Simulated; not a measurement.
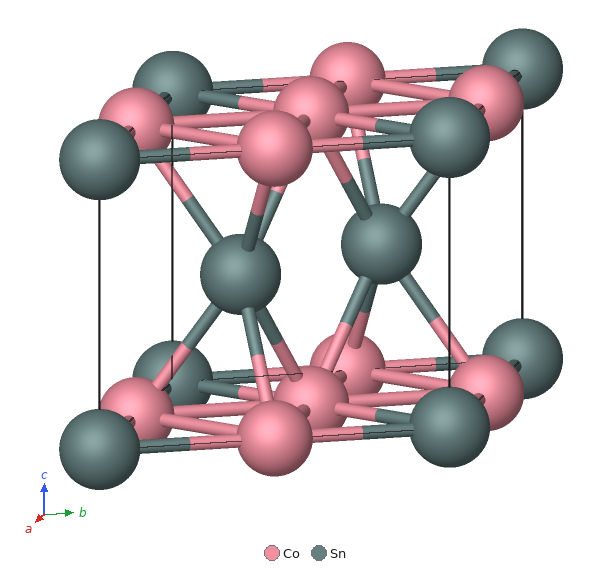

Ball-and-stick representation of a periodic structure, projected slightly off an axis. The outline marks the conventional unit cell. Cell: a = 5.30 Å, b = 5.30 Å, c = 4.23 Å, α = 90.00°, β = 90.00°, γ = 120.00°.

The cell started as a structure listed in the Materials Project. Earlier steps of the study may have refined or changed the cell and positions. It went into a calculation with the program.

### In words:

The structure is one of CoSn. Space group P6/mmm (No. 191), lattice primitive hexagonal. The cell has 6 atoms, namely 3 Co, 3 Sn. The coordination shell of Co holds six Sn and four Co (about 2.6 Å to Sn, 2.6 Å to Co). Each Sn atom is coordinated by six Co at about 2.6 Å. Not all metal-metal contacts are counted. The bonds build a three-dimensional framework.

Electronic-structure method: DFT r2SCAN, scalar-relativistic, plane waves, PAW. Parameters: plane waves up to 500 eV, a 12×12×10 grid in reciprocal space, Gaussian smearing of 0.1 eV, no spin polarisation (a spin-restricted run, not always the ground state).

### What is the electronic character?

A metal: bands cross the Fermi level.

### What are the atomic charges by Bader's partition?

Co -0.31 e; Sn +0.27 to +0.39 e.

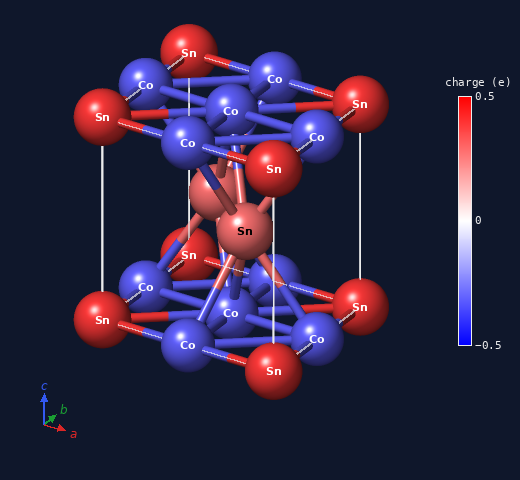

The atoms coloured by those charges. The run's cell of 6 atoms is drawn.

### Can this geometry be taken as optimised?

No. All forces vanish to within 0.01 eV/Å. The pressure is -4.1 GPa, so the cell would contract.

The r2SCAN single point behind this (6 atoms in its input) took 9.2 min of wall time on one thread of Intel Xeon at 2.5 GHz (Skylake/Cascade Lake), with a peak memory of 1.3 GiB. Launch command: `dft run input.yaml --threads 1 --pin off --max-ram 2560MiB --backend cpu --events-out ev --progress --plain --runs-dir out`. The host was shared, and the program was a development build.
